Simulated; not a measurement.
# Phonon dispersion of RbCl

RbCl in the cubic space group Fm3̄m; a = 6.615 Å. The phonons were computed with r²SCAN by density-functional perturbation theory on 4 × 4 × 4 wavevectors (a plane-wave cutoff of 500 eV and 8 × 8 × 8 k-points), at the computed lattice constants. Acoustic and optical branches have colours of their own. The density of states beside it is slightly smoothed.

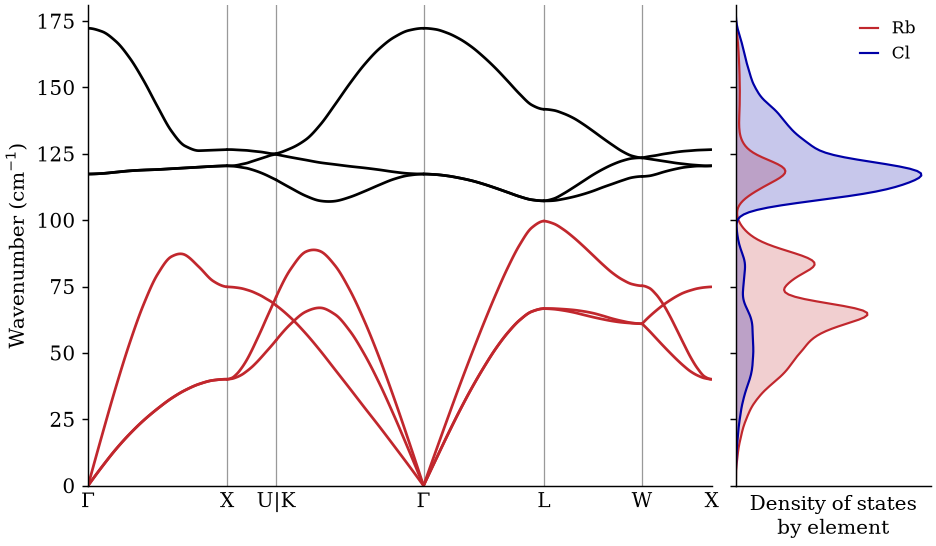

The primitive cell holds two atoms, which makes six branches: three acoustic ones and three optical ones. The highest frequency on these lines is 172 cm⁻¹, at Γ. In the lowest 30 % of the frequency range Rb has 76 % of the density of states, in the highest quarter Cl has 88 %. The slopes of the acoustic branches next to Γ give speeds of sound towards X of 1.4 km/s for the two transverse waves and 3.7 km/s for the longitudinal one. Along Γ–X, for example, the two lowest branches coincide: they are the transverse acoustic pair, which reaches 40.1 cm⁻¹ at X. At 300 K the thermal energy kT corresponds to 209 cm⁻¹; the harmonic heat capacity then reaches 98 % of the classical 3R per mole of atoms. The LO–TO splitting is included. It puts the highest mode at Γ, approached from X, at 172 cm⁻¹; without it all modes there would lie at 117 cm⁻¹ or below.

Measured cost: 8.1 min on 4 threads of Arm Neoverse V2, shared host (DFPT phonons, r2SCAN, RbCl, 2 atoms, k-mesh 8×8×8, cutoff 500 eV, q-mesh 4×4×4).
